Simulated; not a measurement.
# Heat capacity of KI from its phonons

KI, cubic, space group Fm3̄m (No. 225); a = 6.817 Å. The phonons behind the curve were computed with LDA from displaced atoms in supercells that cover a 6 × 6 × 6 mesh of wavevectors (a plane-wave cutoff of 420 eV and 6 × 6 × 6 k-points for the unit cell), at the computed lattice constants.

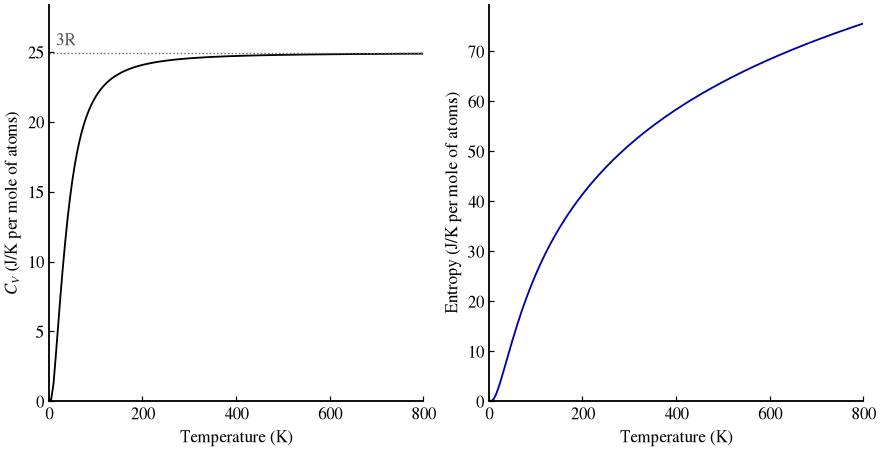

At 300 K the heat capacity is 24.6 J/K per mole of atoms, 98 % of the classical 3R = 24.9. It passes half of the classical value at 38 K. The highest phonon frequency is 146 cm⁻¹, which corresponds to 210 K: far below that temperature the stiffest modes are hardly excited. The vibrational entropy at 300 K is 51.2 J/K per mole of atoms. All of this is harmonic, at constant volume.

Measured cost: 40 min on 16 threads of Arm Neoverse V2, shared host (finite-displacement phonons and thermal conductivity, LDA, KI, 2 atoms in the unit cell, k-mesh 6×6×6, cutoff 420 eV, q-mesh 6×6×6, third-order supercell 3×3×3, dense mesh 15×15×15).
